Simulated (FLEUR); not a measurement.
# Magnetic state of MnFeAs from several starts, part 2 of 3

Does MnFeAs prefer parallel or opposed moments?

FLEUR MaX-R8.1; LDA (VWN); all-electron FLAPW, Dirac cores, scalar-relativistic bands.

So far, largest spin moment in the muffin-tin sphere (μB): step 2 (start 1: ferro ++++) 3.25.

## (4) Start 3: ferri +-++

An opposed order shows whether neighbours prefer unlike signs.

Input file inp.xml:

```
<?xml version="1.0" encoding="UTF-8" standalone="no"?>
<fleurInput fleurInputVersion="0.39">
   <comment>
      MnFeAs
   </comment>
   <calculationSetup>
      <cutoffs Kmax="3.69" Gmax="11.1" GmaxXC="11.1" numbands="0"/>
      <scfLoop itmax="90" minDistance="0.00002" maxIterBroyd="15" imix="Anderson" alpha="0.05" precondParam="0.0" spinf="2.0" sdNocoIR="T"/>
      <coreElectrons ctail="T" frcor="F" kcrel="0" coretail_lmax="0"/>
      <xcFunctional name="vwn" relativisticCorrections="F"/>
      <magnetism jspins="2"/>
      <soc l_soc="F" theta="0.0" phi="0.0" spav="F"/>
      <expertModes spex="0" secvar="F"/>
      <geometryOptimization l_f="F" forcealpha="1.0" forcemix="BFGS" epsdisp="0.00001" epsforce="0.00001"/>
      <ldaU l_linMix="F" mixParam="0.05" spinf="1.0"/>
   </calculationSetup>
   <cell>
      <bzIntegration valenceElectrons="92.0" mode="hist" fermiSmearingEnergy="0.00110248">
         <kPointListSelection listName="default-1"/>
         <xi:include xmlns:xi="http://www.w3.org/2001/XInclude" href="kpts.xml"> </xi:include>
      </bzIntegration>
      <xi:include xmlns:xi="http://www.w3.org/2001/XInclude" href="sym.xml"> </xi:include>
      <bulkLattice scale="1.0">
         <bravaisMatrix>
            <row-1>    7.0730559117653398     0.0000000000000000     0.0000000000000000</row-1>
            <row-2>    0.0000000000000000     7.0730559117653398     0.0000000000000000</row-2>
            <row-3>    0.0000000000000000     0.0000000000000000    11.3283411991396186</row-3>
         </bravaisMatrix>
      </bulkLattice>
   </cell>
   <atomSpecies>
      <species name="Manganese 3.502" element="Mn" atomicNumber="25">
         <mtSphere radius="2.38" gridPoints="787" logIncrement="0.015"/>
         <atomicCutoffs lmax="8" lnonsphr="6"/>
         <electronConfig flipSpins="F">
            <coreConfig>(1s1/2) (2s1/2) (2p1/2) (2p3/2)</coreConfig>
            <valenceConfig>(3s1/2) (3p1/2) (3p3/2) (4s1/2) (3d3/2) (3d5/2)</valenceConfig>
            <stateOccupation state="(3d3/2)" spinUp="1.251" spinDown="0.749"/>
            <stateOccupation state="(3d5/2)" spinUp="3.0" spinDown="0.0"/>
         </electronConfig>
         <energyParameters s="4" p="4" d="3" f="4"/>
         <lo type="SCLO" l="0" n="3" eDeriv="0"/>
         <lo type="SCLO" l="1" n="3" eDeriv="0"/>
      </species>
      <species name="Manganese -3.502" element="Mn" atomicNumber="25">
         <mtSphere radius="2.38" gridPoints="787" logIncrement="0.015"/>
         <atomicCutoffs lmax="8" lnonsphr="6"/>
         <electronConfig flipSpins="F">
            <coreConfig>(1s1/2) (2s1/2) (2p1/2) (2p3/2)</coreConfig>
            <valenceConfig>(3s1/2) (3p1/2) (3p3/2) (4s1/2) (3d3/2) (3d5/2)</valenceConfig>
            <stateOccupation state="(3d3/2)" spinUp="0.749" spinDown="1.251"/>
            <stateOccupation state="(3d5/2)" spinUp="0.0" spinDown="3.0"/>
         </electronConfig>
         <energyParameters s="4" p="4" d="3" f="4"/>
         <lo type="SCLO" l="0" n="3" eDeriv="0"/>
         <lo type="SCLO" l="1" n="3" eDeriv="0"/>
      </species>
      <species name="Iron (Fe) 2.801" element="Fe" atomicNumber="26">
         <mtSphere radius="2.22" gridPoints="735" logIncrement="0.017"/>
         <atomicCutoffs lmax="8" lnonsphr="6"/>
         <electronConfig flipSpins="F">
            <coreConfig>(1s1/2) (2s1/2) (2p1/2) (2p3/2)</coreConfig>
            <valenceConfig>(3s1/2) (3p1/2) (3p3/2) (4s1/2) (3d3/2) (3d5/2)</valenceConfig>
            <stateOccupation state="(3d3/2)" spinUp="1.4005" spinDown="0.9995"/>
            <stateOccupation state="(3d5/2)" spinUp="3.0" spinDown="0.6"/>
         </electronConfig>
         <energyParameters s="4" p="4" d="3" f="4"/>
         <lo type="SCLO" l="0" n="3" eDeriv="0"/>
         <lo type="SCLO" l="1" n="3" eDeriv="0"/>
      </species>
      <species name="Arsenic (As)" element="As" atomicNumber="33">
         <mtSphere radius="2.22" gridPoints="735" logIncrement="0.017"/>
         <atomicCutoffs lmax="8" lnonsphr="6"/>
         <electronConfig flipSpins="F">
            <coreConfig>(1s1/2) (2s1/2) (2p1/2) (2p3/2) (3s1/2) (3p1/2) (3p3/2)</coreConfig>
            <valenceConfig>(4s1/2) (3d3/2) (3d5/2) (4p1/2) (4p3/2)</valenceConfig>
            <stateOccupation state="(4p1/2)" spinUp="0.500000" spinDown="0.500000"/>
            <stateOccupation state="(4p3/2)" spinUp="1.000000" spinDown="1.000000"/>
         </electronConfig>
         <energyParameters s="4" p="4" d="3" f="4"/>
      </species>
   </atomSpecies>
   <atomGroups>
      <atomGroup species="Manganese 3.502">
         <relPos label="                   1">.0000000000 1.000/2.000 .3293000000</relPos>
         <force calculate="T" relaxXYZ="TTT"/>
      </atomGroup>
      <atomGroup species="Manganese -3.502">
         <relPos label="                   2">1.000/2.000 .0000000000 -.3293000000</relPos>
         <force calculate="T" relaxXYZ="TTT"/>
      </atomGroup>
      <atomGroup species="Iron (Fe) 2.801">
         <relPos label="                   3">.0000000000 .0000000000 .0000000000</relPos>
         <relPos label="                   4">1.000/2.000 1.000/2.000 .0000000000</relPos>
         <force calculate="T" relaxXYZ="TTT"/>
      </atomGroup>
      <atomGroup species="Arsenic (As)">
         <relPos label="                   5">.0000000000 1.000/2.000 -.2540000000</relPos>
         <force calculate="T" relaxXYZ="TTT"/>
      </atomGroup>
      <atomGroup species="Arsenic (As)">
         <relPos label="                   6">1.000/2.000 .0000000000 .2540000000</relPos>
         <force calculate="T" relaxXYZ="TTT"/>
      </atomGroup>
   </atomGroups>
   <output dos="F" band="F" slice="F">
      <bandDOS minEnergy="-.5*Htr" maxEnergy="0.5*Htr" sigma="0.015" storeEVData="T"/>
      <plotting iplot="0" polar="F">
         <plot TwoD="T" vec1="  1.0  0.0  0.0" vec2="  0.0  1.0  0.0" vec3="  0.0  0.0  1.0" zero="  0.0  0.0  0.0" file="plot"/>
      </plotting>
      <moessbauerParams electricFieldGradient="F" isomerShift="F" coreHyperfine="F" valenceHyperfine="F"/>
   </output>
</fleurInput>
```

Input file crystal.txt:

```
MnFeAs
&input film=F cartesian=F /
3.74290000000  0.00000000000  0.00000000000
0.00000000000  3.74290000000  0.00000000000
0.00000000000  0.00000000000  5.99470000000
1.8897261246
1.0 1.0 1.0

6
25 0.00000000000  0.50000000000  0.32930000000 : 3.502
25 0.50000000000  0.00000000000  0.67070000000 : -3.502
26 0.00000000000  0.00000000000  0.00000000000 : 2.801
26 0.50000000000  0.50000000000  0.00000000000 : 2.801
33 0.00000000000  0.50000000000  0.74600000000
33 0.50000000000  0.00000000000  0.25400000000

&kpt div1=8 div2=8 div3=8 gamma=T /
```

On the command line:

```bash
$ OMP_NUM_THREADS=1 inpgen -f crystal.txt > inpgen.log  # inp.xml is then edited as shown
$ OMP_NUM_THREADS=1 mpirun -n 4 fleur_MPI > fleur.log
```

Log:

```text
[banner, memory and clock lines left out]
Welcome to FLEUR        (www.flapw.de)
      MaX-Release 8.1          (www.max-centre.eu)

 ========== k-point set info ==========
 Selected k-point list: default-1
 k-point list type: mesh
 0 x 0 x 0
 Number of k points: 76

 [... set-up left out ...]
 Iteration:     1   Distance:      28.31959041 me/bohr^3
 Iteration:     2   Distance:      12.32067389 me/bohr^3
 Iteration:     3   Distance:       9.85205078 me/bohr^3
 Iteration:     4   Distance:       7.44970280 me/bohr^3
 Iteration:     5   Distance:       5.61271825 me/bohr^3
[...]
<sumOfEigenvalues value="    -5406.4659987173">
               <coreElectrons value="-5338.6898178112"/>
               <valenceElectrons value="-67.7761809060"/>
            </sumOfEigenvalues>
         [... left out ...]
            <freeEnergy value="-9370.4081789999"/>
            <extrapolationTo0K value="-9370.4078750432"/>
         </totalEnergy>
         <densityConvergence units="me/bohr^3">
            <chargeDensity spin="1" distance="0.0000075273"/>
            <chargeDensity spin="2" distance="0.0000072338"/>
            <overallChargeDensity distance="0.0000070268"/>
            <spinDensity distance="0.0000129846"/>
         </densityConvergence>
      </iteration>
```

It took 8.1 min on 4 MPI ranks of Arm Neoverse V1, shared host; peak memory 0.43 GiB; 32 min of CPU time.

Spin moment in the muffin-tin sphere by atom:

```
atom  spin moment in the muffin-tin sphere (μB)
 Mn1                                       3.33
 Mn2                                      -3.23
 Fe3                                       0.79
 Fe4                                       0.79
 As5                                      -0.02
 As6                                      -0.01
```

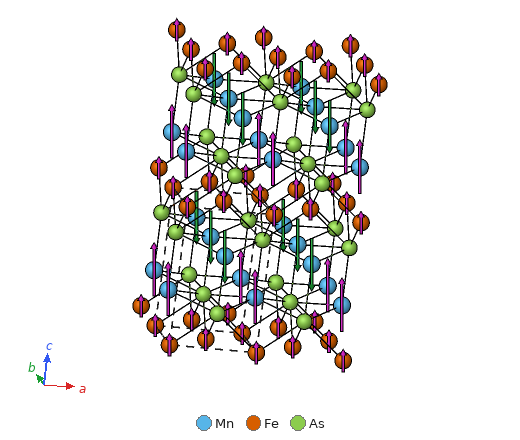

Spin moment in the muffin-tin sphere as arrows, the longest 3.33 μB. Up and down stand for the sign. Arrows give size and sign along the axis of quantisation, drawn up and down the page. Each arrow also spans its atom, so small moments look longer than they are. The two directions have two colours. 2×2×2 cells are drawn. Some periodic images of atoms are drawn too.

Read from the output:

- free energy: -254981.7962 eV
- program's band gap on this mesh (in a metal only a level spacing): 2.58e-4 eV
- magnetization: 1.651 μB
- final state: ferrimagnetic

It lies 7.75 meV a seeded atom under the first start, and its largest moment is 3.33 μB against 3.25 μB.

## (5) Order 4, typed as no spin polarisation

A spinless run gives the zero against which the gain from the moments is read.

Input file inp.xml:

```
<?xml version="1.0" encoding="UTF-8" standalone="no"?>
<fleurInput fleurInputVersion="0.39">
   <comment>
      MnFeAs
   </comment>
   <calculationSetup>
      <cutoffs Kmax="3.69" Gmax="11.1" GmaxXC="11.1" numbands="0"/>
      <scfLoop itmax="90" minDistance="0.00002" maxIterBroyd="15" imix="Anderson" alpha="0.05" precondParam="0.0" spinf="2.0" sdNocoIR="T"/>
      <coreElectrons ctail="T" frcor="F" kcrel="0" coretail_lmax="0"/>
      <xcFunctional name="vwn" relativisticCorrections="F"/>
      <magnetism jspins="1"/>
      <soc l_soc="F" theta="0.0" phi="0.0" spav="F"/>
      <expertModes spex="0" secvar="F"/>
      <geometryOptimization l_f="F" forcealpha="1.0" forcemix="BFGS" epsdisp="0.00001" epsforce="0.00001"/>
      <ldaU l_linMix="F" mixParam="0.05" spinf="1.0"/>
   </calculationSetup>
   <cell>
      <bzIntegration valenceElectrons="92.0" mode="hist" fermiSmearingEnergy="0.00110248">
         <kPointListSelection listName="default-1"/>
         <xi:include xmlns:xi="http://www.w3.org/2001/XInclude" href="kpts.xml"> </xi:include>
      </bzIntegration>
      <xi:include xmlns:xi="http://www.w3.org/2001/XInclude" href="sym.xml"> </xi:include>
      <bulkLattice scale="1.0">
         <bravaisMatrix>
            <row-1>    7.0730559117653398     0.0000000000000000     0.0000000000000000</row-1>
            <row-2>    0.0000000000000000     7.0730559117653398     0.0000000000000000</row-2>
            <row-3>    0.0000000000000000     0.0000000000000000    11.3283411991396186</row-3>
         </bravaisMatrix>
      </bulkLattice>
   </cell>
   <atomSpecies>
      <species name="Manganese (Mn)" element="Mn" atomicNumber="25">
         <mtSphere radius="2.38" gridPoints="787" logIncrement="0.015"/>
         <atomicCutoffs lmax="8" lnonsphr="6"/>
         <electronConfig flipSpins="F">
            <coreConfig>(1s1/2) (2s1/2) (2p1/2) (2p3/2)</coreConfig>
            <valenceConfig>(3s1/2) (3p1/2) (3p3/2) (4s1/2) (3d3/2) (3d5/2)</valenceConfig>
            <stateOccupation state="(3d3/2)" spinUp="1.000000" spinDown="1.000000"/>
            <stateOccupation state="(3d5/2)" spinUp="1.500000" spinDown="1.500000"/>
         </electronConfig>
         <energyParameters s="4" p="4" d="3" f="4"/>
         <lo type="SCLO" l="0" n="3" eDeriv="0"/>
         <lo type="SCLO" l="1" n="3" eDeriv="0"/>
      </species>
      <species name="Iron (Fe)" element="Fe" atomicNumber="26">
         <mtSphere radius="2.22" gridPoints="735" logIncrement="0.017"/>
         <atomicCutoffs lmax="8" lnonsphr="6"/>
         <electronConfig flipSpins="F">
            <coreConfig>(1s1/2) (2s1/2) (2p1/2) (2p3/2)</coreConfig>
            <valenceConfig>(3s1/2) (3p1/2) (3p3/2) (4s1/2) (3d3/2) (3d5/2)</valenceConfig>
            <stateOccupation state="(3d3/2)" spinUp="1.200000" spinDown="1.200000"/>
            <stateOccupation state="(3d5/2)" spinUp="1.800000" spinDown="1.800000"/>
         </electronConfig>
         <energyParameters s="4" p="4" d="3" f="4"/>
         <lo type="SCLO" l="0" n="3" eDeriv="0"/>
         <lo type="SCLO" l="1" n="3" eDeriv="0"/>
      </species>
      <species name="Arsenic (As)" element="As" atomicNumber="33">
         <mtSphere radius="2.22" gridPoints="735" logIncrement="0.017"/>
         <atomicCutoffs lmax="8" lnonsphr="6"/>
         <electronConfig flipSpins="F">
            <coreConfig>(1s1/2) (2s1/2) (2p1/2) (2p3/2) (3s1/2) (3p1/2) (3p3/2)</coreConfig>
            <valenceConfig>(4s1/2) (3d3/2) (3d5/2) (4p1/2) (4p3/2)</valenceConfig>
            <stateOccupation state="(4p1/2)" spinUp="0.500000" spinDown="0.500000"/>
            <stateOccupation state="(4p3/2)" spinUp="1.000000" spinDown="1.000000"/>
         </electronConfig>
         <energyParameters s="4" p="4" d="3" f="4"/>
      </species>
   </atomSpecies>
   <atomGroups>
      <atomGroup species="Manganese (Mn)">
         <relPos label="                   1">-1.000/4.000 1.000/4.000 .3293000000</relPos>
         <relPos label="                   2">1.000/4.000 -1.000/4.000 -.3293000000</relPos>
         <force calculate="T" relaxXYZ="TTT"/>
      </atomGroup>
      <atomGroup species="Iron (Fe)">
         <relPos label="                   3">-1.000/4.000 -1.000/4.000 .0000000000</relPos>
         <relPos label="                   4">1.000/4.000 1.000/4.000 .0000000000</relPos>
         <force calculate="T" relaxXYZ="TTT"/>
      </atomGroup>
      <atomGroup species="Arsenic (As)">
         <relPos label="                   5">-1.000/4.000 1.000/4.000 -.2540000000</relPos>
         <relPos label="                   6">1.000/4.000 -1.000/4.000 .2540000000</relPos>
         <force calculate="T" relaxXYZ="TTT"/>
      </atomGroup>
   </atomGroups>
   <output dos="F" band="F" slice="F">
      <bandDOS minEnergy="-.5*Htr" maxEnergy="0.5*Htr" sigma="0.015" storeEVData="T"/>
      <plotting iplot="0" polar="F">
         <plot TwoD="T" vec1="  1.0  0.0  0.0" vec2="  0.0  1.0  0.0" vec3="  0.0  0.0  1.0" zero="  0.0  0.0  0.0" file="plot"/>
      </plotting>
      <moessbauerParams electricFieldGradient="F" isomerShift="F" coreHyperfine="F" valenceHyperfine="F"/>
   </output>
</fleurInput>
```

Input file crystal.txt:

```
MnFeAs
&input film=F cartesian=F /
3.74290000000  0.00000000000  0.00000000000
0.00000000000  3.74290000000  0.00000000000
0.00000000000  0.00000000000  5.99470000000
1.8897261246
1.0 1.0 1.0

6
25 0.00000000000  0.50000000000  0.32930000000
25 0.50000000000  0.00000000000  0.67070000000
26 0.00000000000  0.00000000000  0.00000000000
26 0.50000000000  0.50000000000  0.00000000000
33 0.00000000000  0.50000000000  0.74600000000
33 0.50000000000  0.00000000000  0.25400000000

&kpt div1=8 div2=8 div3=8 gamma=T /
```

Log:

```text
[banner, memory and clock lines left out]
Welcome to FLEUR        (www.flapw.de)
      MaX-Release 8.1          (www.max-centre.eu)

 ========== k-point set info ==========
 Selected k-point list: default-1
 k-point list type: mesh
 0 x 0 x 0
 Number of k points: 76

 [... set-up left out ...]
 Iteration:     1   Distance:      42.84124068 me/bohr^3
 Iteration:     2   Distance:      52.34306230 me/bohr^3
 Iteration:     3   Distance:      11.69138853 me/bohr^3
 Iteration:     4   Distance:      11.70343009 me/bohr^3
 Iteration:     5   Distance:       7.87241744 me/bohr^3
[...]
<FermiEnergy value="0.3464883772" units="Htr"/>
         [... left out ...]
         <totalEnergy value="    -9370.3565415022" units="Htr">
            <sumOfEigenvalues value="    -5407.9493696193">
               <coreElectrons value="-5339.6746221417"/>
               <valenceElectrons value="-68.2747474776"/>
            </sumOfEigenvalues>
         [... left out ...]
            <freeEnergy value="-9370.3577879531"/>
            <extrapolationTo0K value="-9370.3571647277"/>
         </totalEnergy>
         <densityConvergence units="me/bohr^3">
            <chargeDensity spin="1" distance="0.0000122098"/>
         </densityConvergence>
      </iteration>
```

Run time: 59 s. Hardware: 4 MPI ranks; peak memory 0.24 GiB.

Read from the output:

| Property | Result |
| --- | --- |
| free energy | -254980.4250 eV |
| program's band gap on this mesh (in a metal only a level spacing) | 0.005129 eV |
| final state | non-magnetic (no spin polarisation) |

It lies 335 meV a seeded atom over the first start.

## (6) Energies of the orders

Free energies are divided by the number of seeded atoms.

Orders:

```
               start                                  final state  typed order kept  energy over the lowest (meV a seeded atom)  largest sphere moment (μB)  net moment (μB a primitive cell)  mesh matched  CPU time (s)
          ferro ++++  ferromagnetic, with opposed induced moments               yes                                       7.751                       3.255                              8.14           yes         738.6
          ferri +-++                                ferrimagnetic               yes                                           0                       3.328                              1.65           yes          1947
no spin polarisation                                 non-magnetic                 -                                       342.8                           0                                 0           yes         234.4
```

(Part 2 of 3 ends here.)

[Logs and program files are shortened in this print: banners, set-up blocks, solver, clock and traceback lines can be left out without a mark of their own.]

[Logs are printed without paths, hosts, clocks, repeated set-up lines and the standing remarks that a program may print on its own settings, such as how far it seeks lower states.]

[Hosts, paths, dates, database ids (printed as entryN), source tags and the programs' standing remarks are cut or masked in the printed files.]

[Where a cell is said to come from a database of computed structures, the database is the Materials Project.]
